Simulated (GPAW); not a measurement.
# Momentum dependence of losses in Mo

Mo (space group Im3̄m, No. 229), with a = 3.147 Å. GPAW computed the loss function with PBE in the random-phase approximation, with local fields, on 21 × 21 × 21 k-points and with Lorentzian lines of 0.40 eV full width. Each curve belongs to one momentum that the fast electron hands over, and is widened by a Gaussian of 0.8 eV, much as a spectrometer would do.

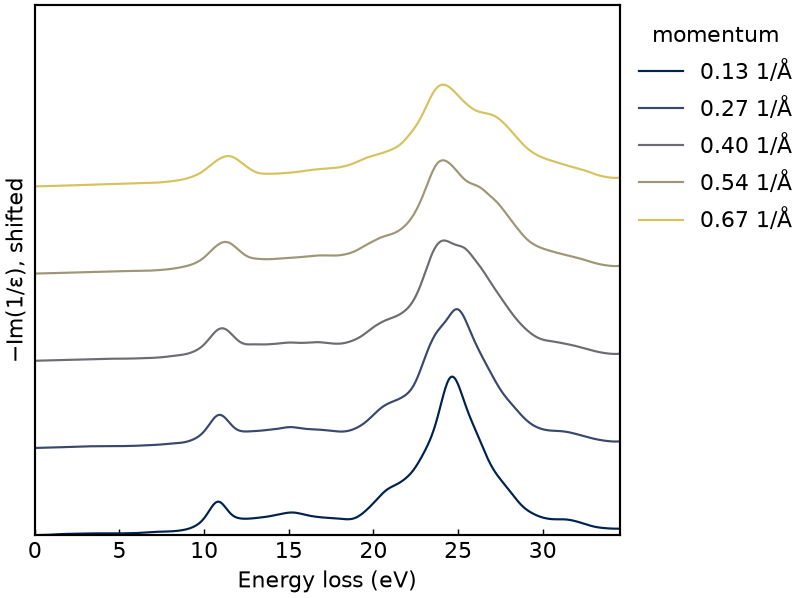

| momentum (1/Å) | highest point (eV) | its height |
| --- | --- | --- |
| 0.13 | 24.7 | 3.51 |
| 0.27 | 24.9 | 3.08 |
| 0.40 | 24.2 | 2.67 |
| 0.54 | 24.1 | 2.51 |
| 0.67 | 24.1 | 2.25 |

A lower peak shifts from 10.8 to 11.4 eV. The momentum points along a face diagonal of the cube.

The run also holds curves at 0.94 and 1.08 1/Å, not shown here.

Wall times in the study that this comes from, which may hold more runs than are used here (GPAW, PBE, Mo, 1 atom, cutoff 500 eV), all on 1 thread of Arm Neoverse V2, shared host:

| run | k-mesh | local-field cutoff | wall time |
| --- | --- | --- | --- |
| SCF | 12×12×12 | – | 6.5 s |
| states at fixed density | 21×21×21 | – | 37 s |
| loss spectrum | 21×21×21 | 60 eV | 3 min |

Each time is that of one step. Some steps read the files of earlier runs, which need not all be listed here.
